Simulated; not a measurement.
## Preparing CaWO4 (I4_1/a) as a host crystal

Aim: the runs on the perfect crystal CaWO4 (I4_1/a) that a defect calculation needs first.

Method: plane-wave PAW DFT, LDA; relaxation of the host's cell and atoms, in the first sound run; inputs show where later runs differ.

**1. The starting structure**

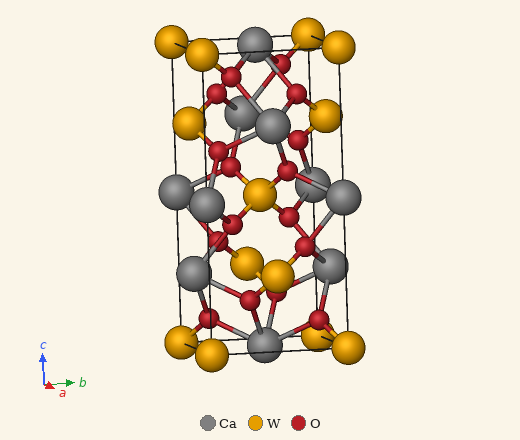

The cell as given, slightly off an axis (calcium grey, tungsten orange, oxygen red). This picture shows the conventional cell, with its axes. Bonds to atoms that aren't drawn are left out. Some periodic images of atoms are drawn too.

**2. Host cell relaxation**

Lattice and positions are set free, within the symmetry that the program keeps.

Input file cell/input.yaml:

```yaml
crystal:
  lattice:
    - [-2.6279967, 2.6279967, 5.6743406]
    - [2.6279967, -2.6279967, 5.6743406]
    - [2.6279967, 2.6279967, -5.6743406]
  atoms:
    - { symbol: Ca, position: [0.25, 0.75, 0.5] }
    - { symbol: Ca, position: [0.5, 0.5, 0.0] }
    - { symbol: W, position: [0.75, 0.25, 0.5] }
    - { symbol: W, position: [0.0, 0.0, 0.0] }
    - { symbol: O, position: [0.15531108, 0.75900123, 0.08703817] }
    - { symbol: O, position: [0.67196306, 0.06827291, 0.91296183] }
    - { symbol: O, position: [0.59468892, 0.49099877, 0.41296183] }
    - { symbol: O, position: [0.07803694, 0.18172709, 0.58703817] }
    - { symbol: O, position: [0.50900123, 0.92196306, 0.10369015] }
    - { symbol: O, position: [0.81827291, 0.40531108, 0.89630985] }
    - { symbol: O, position: [0.24099877, 0.32803694, 0.39630985] }
    - { symbol: O, position: [0.93172709, 0.84468892, 0.60369015] }
basis:
  ecutwfc: 420
  xc_grid: 2
hamiltonian:
  xc: lda
kpoints:
  mp_grid: { grid: [8, 8, 8] }
scf:
  occupations: { method: fixed }
  max_iter: 100
relax:
  f_tol: 0.005
  max_steps: 60
  cell: {}
output:
  forces: true
  stress: true
checkpoint:
  write: "../cell.run"
  compress: false
  write_wavefunctions: false
  write_every: 100000
```

The run is started by

```bash
dft run input.yaml --threads 4 --pin off --max-ram 7536MiB --backend cpu --events-out ev --progress --plain --runs-dir out
```

Numbers of over 12 decimals in the logs are rounded to 6 here.

What it wrote:

```text
[... repeated set-up lines and file paths are left out, and long positions are rounded to six places ...]
Engine: dft, x86_64-unknown-linux-gnu
Pseudopotentials: kind: paw
Pseudopotential: Ca, paw, valence charge 10, recommended cutoff 420 eV (normal), Ca.paw
Pseudopotential: W, paw, valence charge 14, recommended cutoff 420 eV (normal), W.paw
Pseudopotential: O, paw, valence charge 6, recommended cutoff 420 eV (normal), O.paw
Functional definition: SPW92
  exchange = slater_x
  correlation = pw_c
Crystal: 12 atoms, lattice volume = 156.756 Å³
Basis set: ecut = 420 eV, 3043 PW (Γ), exchange–correlation on 96×96×96 points (8 copies of the dense FFT grid, shifted against one another)
Bands: 60, of which v1, the nominal top of the filled ones, is band 48 counted from 1 (47 counted from 0)
Symmetry: 8 space group operations
Space group: I41/a (ITA 88), of the structure as read, at distance tolerance 5.4e-5 Å
k-points: 78 of 512
Non-local potential: Ca, projectors of the file, l = 0: 3, l = 1: 2, l = 2: 2
Non-local potential: W, projectors of the file, l = 0: 3, l = 1: 2, l = 2: 2, l = 3: 1
Non-local potential: O, projectors of the file, l = 0: 2, l = 1: 2, l = 2: 1
PAW form: soft (Blöchl's): semilocal exchange-correlation on the pseudo side does not see the compensation charge
PAW frozen core: Ca, regenerated for the run's functional, and the local potential with it (the file was generated under x = pbe(κ = 0.804, μ = 0.219515), c = pbe(β = 0.066725))
PAW frozen core: W, regenerated for the run's functional, and the local potential with it (the file was generated under x = pbe(κ = 0.804, μ = 0.219515), c = pbe(β = 0.066725))
PAW frozen core: O, regenerated for the run's functional, and the local potential with it (the file was generated under x = pbe(κ = 0.804, μ = 0.219515), c = pbe(β = 0.066725))
PAW one-centre angular grid: Ca, 110 points (default); XC on 64 Gauss nodes
PAW one-centre angular grid: W, 590 points (default); XC on 64 Gauss nodes
PAW one-centre angular grid: O, 110 points (default); XC on 64 Gauss nodes
Initial density: superposition of atomic densities (neutral atoms: chi_scale 0, normalization atom), corrected by the library's trained network
Initial wavefunctions: pseudopotential atomic-orbital guess
Functional: x = slater, c = lda
SCF iter   1: F=—  HF=-28259.213189 eV  |F-HF|=—  |Δ(HF+E_count)|=         —  Δρ=1.87e-2  dr2=5.20e-1  ethr=1.77e-3  ⟨swp⟩=5.0  Hψ=16733  notcnv=0  defer=745
preconditioner: auto → Resta (q_TF=auto, 2.514 Å⁻¹)  ε∞=4.6  [insulator: Δε(μ)=3.776 eV  Ē_g=13.597 eV  n_scr=36 (ndim 8)  ℏωp=25.9 eV  f_vac=0.041  ε∞_Penn≈4.6]
SCF iter   2: F=—  HF=-28259.109842 eV  |F-HF|=—  |Δ(HF+E_count)|=   1.03e-1  Δρ=7.28e-3  dr2=7.84e-2  ethr=5.42e-4  ⟨swp⟩=2.0  Hψ=7434  notcnv=0  defer=717
SCF iter   3: F=—  HF=-28259.094577 eV  |F-HF|=—  |Δ(HF+E_count)|=   1.53e-2  Δρ=2.62e-3  dr2=9.01e-3  ethr=8.17e-5  ⟨swp⟩=2.0  Hψ=6080  notcnv=0  defer=467
automatic band count: iteration 3 solves 56 bands in place of 60: the levels show a gap, and the empty bands left out lie too high to hold charge; the band table lists the bands solved (type scf.n_extra_bands for more)
SCF iter   4: F=—  HF=-28259.092064 eV  |F-HF|=—  |Δ(HF+E_count)|=   2.51e-3  Δρ=4.37e-4  dr2=2.80e-4  ethr=9.39e-6  ⟨swp⟩=2.3  Hψ=6109  notcnv=0  defer=468
SCF iter   5: F=—  HF=-28259.092041 eV  |F-HF|=—  |Δ(HF+E_count)|=   2.35e-5  Δρ=7.40e-5  dr2=8.48e-6  ethr=2.92e-7  ⟨swp⟩=2.0  Hψ=5745  notcnv=0  defer=401
SCF iter   6: F=—  HF=-28259.091976 eV  |F-HF|=—  |Δ(HF+E_count)|=   6.48e-5  Δρ=1.99e-5  dr2=6.16e-7  ethr=8.83e-9  ⟨swp⟩=2.9  Hψ=7500  notcnv=0  defer=312
SCF iter   7: F=-28259.091976 eV  HF=-28259.091976 eV  |F-HF|=5.30e-9  |Δ(HF+E_count)|=   3.09e-7  Δρ=3.52e-6  dr2=2.14e-8  ethr=1.04e-10  ⟨swp⟩=5.0  Hψ=15405  notcnv=0
SCF 1 converged in 7 iterations: F = -28259.091976 eV  dr2 = 2.14e-8
  greatest PAW one-centre occupation: 1.000 electrons in one spin orbital (limit 2), on the W atom at site 3 (counted from 0), in its partial waves of l = 0
relax step   1: F+E_penalty+E_count = -28259.09197630 eV  Δ(F+E_penalty+E_count) = +0.000e0 eV  max|allowed force component| = 3.030e-1 eV/Å  Δτ_max = 0.0000 Å  P = -7.426 GPa  Ω = 156.756 Å³  (7 SCF iters, dr2 threshold 1.00e-7 eV, accepted)
[... the SCF cycles and remarks between the steps are left out from here to the last step ...]
relax step   2: F+E_penalty+E_count = -28259.33934921 eV  Δ(F+E_penalty+E_count) = -2.474e-1 eV  max|allowed force component| = 7.152e-2 eV/Å  Δτ_max = 0.0449 Å  P = +2.133 GPa  Ω = 144.765 Å³  energy of the carried Pulay correction = +6.357e-2 eV  (7 SCF iters, dr2 threshold 1.20e-6 eV, accepted)
relax step   3: F+E_penalty+E_count = -28259.33960264 eV  Δ(F+E_penalty+E_count) = -2.534e-4 eV  max|allowed force component| = 2.811e-2 eV/Å  Δτ_max = 0.0076 Å  P = -0.078 GPa  Ω = 147.143 Å³  energy of the carried Pulay correction = +5.056e-2 eV  (6 SCF iters, dr2 threshold 1.20e-6 eV, accepted)
relax step   4: F+E_penalty+E_count = -28259.34135455 eV  Δ(F+E_penalty+E_count) = -1.752e-3 eV  max|allowed force component| = 1.336e-3 eV/Å  Δτ_max = 0.0028 Å  P = -0.026 GPa  Ω = 146.916 Å³  energy of the carried Pulay correction = +5.180e-2 eV  (5 SCF iters, dr2 threshold 6.94e-8 eV, accepted)
relax step   5: F+E_penalty+E_count = -28259.34163578 eV  Δ(F+E_penalty+E_count) = -2.812e-4 eV  max|allowed force component| = 1.575e-3 eV/Å  Δτ_max = 0.0007 Å  P = +0.009 GPa  Ω = 146.866 Å³  energy of the carried Pulay correction = +5.207e-2 eV  (6 SCF iters, dr2 threshold 7.81e-9 eV, accepted)
relax step   6: F+E_penalty+E_count = -28259.30383323 eV  Δ(F+E_penalty+E_count) = +3.780e-2 eV  max|allowed force component| = 1.126e-3 eV/Å  Δτ_max = 0.0000 Å  P = -0.430 GPa  Ω = 146.866 Å³  stress off target by 4.71e-1 GPa  SCF on the basis re-selected at this cell (its energy is not comparable with the rows above)  (6 SCF iters)
relax step   7: F+E_penalty+E_count = -28259.30862515 eV  Δ(F+E_penalty+E_count) = -4.792e-3 eV  max|allowed force component| = 2.198e-2 eV/Å  Δτ_max = 0.0069 Å  P = -0.127 GPa  Ω = 146.120 Å³  energy of the carried Pulay correction = +4.021e-3 eV  (6 SCF iters, dr2 threshold 5.56e-7 eV, accepted)
relax step   8: F+E_penalty+E_count = -28259.30840644 eV  Δ(F+E_penalty+E_count) = +2.187e-4 eV  max|allowed force component| = 1.087e-3 eV/Å  Δτ_max = 0.0027 Å  P = +0.002 GPa  Ω = 146.192 Å³  energy of the carried Pulay correction = +3.638e-3 eV  (5 SCF iters, dr2 threshold 4.53e-8 eV, accepted)
iter 1 solved again at ethr=1.55e-8 eV; its pass at ethr=3.10e-3 eV (dr2=1.49e-5 eV) is discarded
SCF iter   1: F=—  HF=-28259.305119 eV  |F-HF|=—  |Δ(HF+E_count)|=         —  Δρ=4.78e-5  dr2=5.18e-7  ethr=1.55e-8  ⟨swp⟩=4.0  Hψ=30969  notcnv=0  defer=780
SCF iter   2: F=—  HF=-28259.304844 eV  |F-HF|=—  |Δ(HF+E_count)|=   2.75e-4  Δρ=2.27e-5  dr2=1.78e-7  ethr=5.40e-10  ⟨swp⟩=2.0  Hψ=6561  notcnv=0  defer=726
SCF iter   3: F=—  HF=-28259.304844 eV  |F-HF|=—  |Δ(HF+E_count)|=   6.69e-9  Δρ=1.02e-5  dr2=2.51e-8  ethr=1.86e-10  ⟨swp⟩=2.0  Hψ=5011  notcnv=0  defer=726
SCF iter   4: F=—  HF=-28259.304844 eV  |F-HF|=—  |Δ(HF+E_count)|=   4.06e-9  Δρ=9.15e-7  dr2=5.79e-10  ethr=2.61e-11  ⟨swp⟩=2.3  Hψ=6414  notcnv=0  defer=726
SCF iter   5: F=-28259.304844 eV  HF=-28259.304844 eV  |F-HF|=7.28e-12  |Δ(HF+E_count)|=  1.24e-10  Δρ=2.00e-7  dr2=8.00e-11  ethr=1.00e-12  ⟨swp⟩=4.5  Hψ=15553  notcnv=0
SCF 9 converged in 5 iterations: F = -28259.304844 eV  dr2 = 8.00e-11
relax step   9: F+E_penalty+E_count = -28259.30484354 eV  Δ(F+E_penalty+E_count) = +3.563e-3 eV  max|allowed force component| = 1.107e-3 eV/Å  Δτ_max = 0.0000 Å  P = -0.021 GPa  Ω = 146.192 Å³  stress off target by 2.14e-2 GPa  SCF on the basis re-selected at this cell (its energy is not comparable with the rows above)  (5 SCF iters)
basis re-selected at this cell: Δ(F+E_penalty+E_count) = +3.563e-3 eV, ΔP = -0.023 GPa vs the last step (what re-selecting the basis moved, of the pressure what is left beyond the Pulay correction that the steps carried, after the strain that the cell walked [...]
SCF converged after 5 iterations
Free energy (F): -28259.304844 eV
Harris-Foulkes:  -28259.304844 eV  (|F-HF|=7.28e-12)
Internal energy: -28259.304844 eV  (E = F + TS)
E sigma→0 (E₀):  -28259.304844 eV
Fermi energy:    7.851972 eV
--- Per-component energies (eV) ---
  E_band       = -737.246108
  E_kinetic    = 2849.260790
  E_local      = -6102.608101  (includes V_loc(G=0)·N_el)
  E_nonlocal   = 544.493464
  E_hartree    = 2109.281206
  E_xc         = -1379.186257
  E_vxc        = -1561.818454  (∫ρ·V_xc dr)
  E_paw        = -19428.202661  (= ΣΔE_a)
  E_vpaw       = -685.156358  (= ΣTr[D̂ρ^β])
  E_aug_tail   = 0.019935  (compensation charges beyond the density's cutoff)
  E_ewald      = -6854.271228
  E_core_change = 1.908009  (= ΣΔE_core)
  E_smearing   = -0.000000  (= −TS)
  E_closure    = 0.000000  (closes the sum)
  Σ components = -28259.304844   (vs F -28259.304844, Δ=0.00e0)
--- Forces (eV/Å), atoms counted from 1 ---
  atom   1  Ca    -0.00000000     0.00000000     0.00000000
  atom   2  Ca     0.00000000     0.00000000     0.00000000
  atom   3  W      0.00000000     0.00000000     0.00000000
  atom   4  W      0.00000000    -0.00000000     0.00000000
  atom   5  O      0.00110659    -0.00092860    -0.00104113
  atom   6  O     -0.00110659     0.00092860    -0.00104113
  atom   7  O     -0.00110659     0.00092860     0.00104113
  atom   8  O      0.00110659    -0.00092860     0.00104113
  atom   9  O      0.00092860     0.00110659    -0.00104113
  atom  10  O     -0.00092860    -0.00110659    -0.00104113
  atom  11  O     -0.00092860    -0.00110659     0.00104113
  atom  12  O      0.00092860     0.00110659     0.00104113
  max |Σ_I F_I| component: 3.47e-18 eV/Å
--- Stress (GPa, compression-positive) ---
       -0.020276       0.000000       0.000000
       -0.000000      -0.020276       0.000000
       -0.000000       0.000000      -0.021400
  P = ⅓ Tr σ = -0.0207 GPa (-0.207 kbar)
--- Relaxed structure (7 steps of the walk, 7 accepted, 2 SCFs on fresh bases) ---
  F+E_penalty+E_count = -28259.30484354 eV   max|allowed force component| = 1.107e-3 eV/Å   (the final SCF, on the basis selected at the relaxed cell)
  cell:  # Å, volume = 146.1916 Å³
    - [-2.576150, 2.576150, 5.507061]
    - [2.576150, -2.576150, 5.507061]
    - [2.576150, 2.576150, -5.507061]
  atoms:
    - { symbol: Ca, position: [0.250000, 0.750000, 0.500000] }
    - { symbol: Ca, position: [0.5, 0.5, -1.0571809572645982e-19] }
    - { symbol: W, position: [0.750000, 0.250000, 0.500000] }
    - { symbol: W, position: [-1.990910518278642e-19, -1.088438969394241e-19, -1.0571809572645595e-19] }
    - { symbol: O, position: [0.152236, 0.749431, 0.078914] }
    - { symbol: O, position: [0.670517, 0.073322, 0.921086] }
    - { symbol: O, position: [0.597764, 0.500569, 0.421086] }
    - { symbol: O, position: [0.079483, 0.176678, 0.578914] }
    - { symbol: O, position: [0.499431, 0.920517, 0.097195] }
    - { symbol: O, position: [0.823322, 0.402236, 0.902805] }
    - { symbol: O, position: [0.250569, 0.329483, 0.402805] }
    - { symbol: O, position: [0.926678, 0.847764, 0.597195] }
```

It took 35 s on 4 threads of Intel Xeon 6975P-C (Granite Rapids), shared host; peak memory 1.1 GiB.

Relaxation path:

```tsv
step	energy less that of the first step (eV)	largest force component (eV/Å)	pressure (GPa)	volume (Å³)
1	0.0000	0.3030	-7.43	156.76
2	-0.2474	0.0715	2.13	144.77
3	-0.2476	0.0281	-0.08	147.14
4	-0.2494	0.0013	-0.03	146.92
5	-0.2497	0.0016	0.01	146.87
6	-0.2119	0.0011	-0.43	146.87
7	-0.2166	0.0220	-0.13	146.12
8	-0.2164	0.0011	0.00	146.19
9*	-0.2129	0.0011	-0.02	146.19
```

Relaxation steps marked * repeat the geometry before them on a plane-wave basis chosen anew for their cell, so energy and pressure can jump there. The log counts 2 steps on a newly chosen plane-wave basis, not all of them marked here; energy and pressure can jump at such steps.

Forces are held to the 8 operations that the run works with; a distortion that breaks them can't arise in this run.

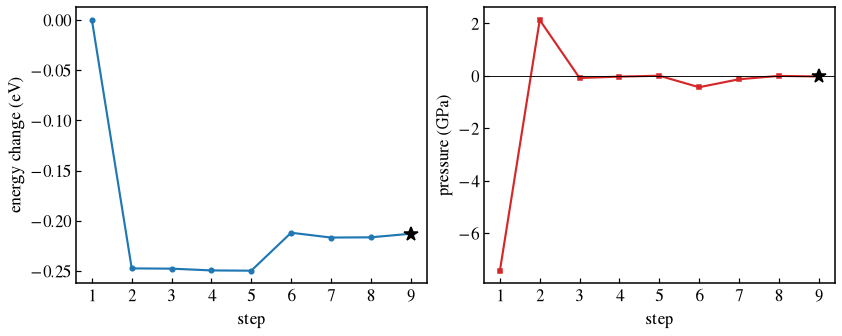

Energy and pressure along the relaxation. Stars mark steps on a basis chosen anew.

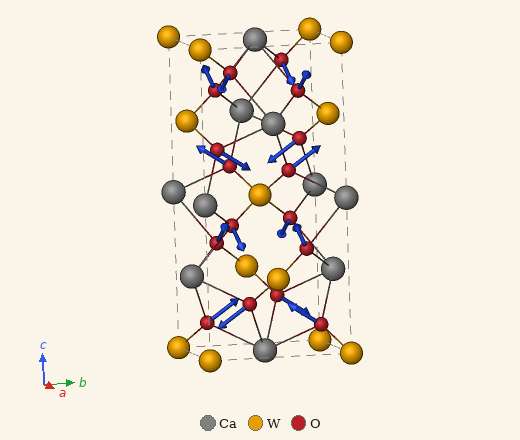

Displacements in the relaxation, exaggerated, measured against the changing cell; the longest in the cell stands for 0.05 Å. Bonds to atoms that aren't drawn are left out. Some periodic images of atoms are drawn too.

```tsv
conventional cell, symmetrised	before	after	change
a (Å)	5.256	5.152	-2.0 %
b (Å)	5.256	5.152	-2.0 %
c (Å)	11.349	11.014	-2.9 %
volume (Å³/atom)	13.06	12.18	-6.7 %
```

The atoms that moved most (Å, as changes of fractional coordinates times the final cell):

```tsv
atom	dx	dy	dz	length
O6	0.038	0.004	-0.025	0.045
O12	0.004	-0.038	0.025	0.045
O10	-0.004	0.038	-0.025	0.045
O7	0.038	0.004	0.025	0.045
O11	-0.004	0.038	0.025	0.045
O8	-0.038	-0.004	0.025	0.045
O5	-0.038	-0.004	-0.025	0.045
O9	0.004	-0.038	-0.025	0.045
```

This step gave:

* pressure: -0.02065 GPa

The relaxation ends with a largest force component of 0.0011 eV/Å and a pressure of -0.02 GPa.

**3. Primitive cell on a dense mesh**

A dense mesh gives the host's converged energy, against which the supercell's sampling is tested.

This step: plane-wave PAW DFT, LDA; single point of the host's primitive cell on a dense mesh.

Input file dense/input.yaml:

```yaml
crystal:
  lattice:
    - [-2.5761503404, 2.5761503404, 5.507061322]
    - [2.5761503404, -2.5761503404, 5.507061322]
    - [2.5761503404, 2.5761503404, -5.507061322]
  atoms:
    - { symbol: Ca, position: [0.25, 0.75, 0.5] }
    - { symbol: Ca, position: [0.5, 0.5, 0.0] }
    - { symbol: W, position: [0.75, 0.25, 0.5] }
    - { symbol: W, position: [0.0, 0.0, 0.0] }
    - { symbol: O, position: [0.1522359475, 0.7494308389, 0.07891404] }
    - { symbol: O, position: [0.6705167989, 0.0733219074, 0.92108596] }
    - { symbol: O, position: [0.5977640525, 0.5005691611, 0.42108596] }
    - { symbol: O, position: [0.0794832011, 0.1766780926, 0.57891404] }
    - { symbol: O, position: [0.4994308389, 0.9205167989, 0.0971948914] }
    - { symbol: O, position: [0.8233219074, 0.4022359475, 0.9028051086] }
    - { symbol: O, position: [0.2505691611, 0.3294832011, 0.4028051086] }
    - { symbol: O, position: [0.9266780926, 0.8477640525, 0.5971948914] }
basis:
  ecutwfc: 420
  xc_grid: 2
hamiltonian:
  xc: lda
kpoints:
  mp_grid: { grid: [8, 8, 8] }
scf:
  occupations: { method: fermi_dirac, width: 0.01 }
  max_iter: 80
```

What it wrote:

```text
[...]
Crystal: 12 atoms, lattice volume = 146.192 Å³
Basis set: ecut = 420 eV, 2859 PW (Γ), exchange–correlation on 90×90×90 points (8 copies of the dense FFT grid, shifted against one another)
Bands: 60, of which v1, the nominal top of the filled ones, is band 48 counted from 1 (47 counted from 0)
Symmetry: 8 space group operations
[...]
k-points: 78 of 512
[...]
SCF iter   1: F=—  HF=-28259.417173 eV  |F-HF|=—  |Δ(HF+E_count)|=         —  Δρ=1.86e-2  dr2=4.68e-1  ethr=1.77e-3  ⟨swp⟩=7.2  Hψ=20835  notcnv=0  defer=12
[...]
SCF iter   7: F=-28259.304844 eV  HF=-28259.304844 eV  |F-HF|=2.81e-9  |Δ(HF+E_count)|=   1.14e-7  Δρ=3.34e-6  dr2=1.85e-8  ethr=1.52e-10  ⟨swp⟩=2.6  Hψ=8463  notcnv=0
SCF 1 converged in 7 iterations: F = -28259.304844 eV  dr2 = 1.85e-8
[...]
SCF converged after 7 iterations
Free energy (F): -28259.304844 eV
[...]
Internal energy: -28259.304844 eV  (E = F + TS)
E sigma→0 (E₀):  -28259.304844 eV
Fermi energy:    9.884692 eV
[...]
```

Wall time 4 s (4 threads); peak memory 0.96 GiB.

In the SCF lines HF is the Harris–Foulkes energy and dr2 the Hartree energy of the density residual, in eV; the loop may stop once dr2 is under the threshold and the program's other checks hold. Hψ counts applications of the Hamiltonian.

(Continued in part 2 of 3.)

[Logs are printed without paths, hosts, clocks, repeated set-up lines and the standing remarks that a program may print on its own settings, such as how far it seeks lower states.]

[Hosts, paths, dates, database ids (printed as entryN), source tags and the programs' standing remarks are cut or masked in the printed files.]

[Runs of the host that timed out are not shown.]

[For some hosts the program warned that the k-mesh of the response run may be too coarse for force constants and the static dielectric constant; such warnings are not always shown.]
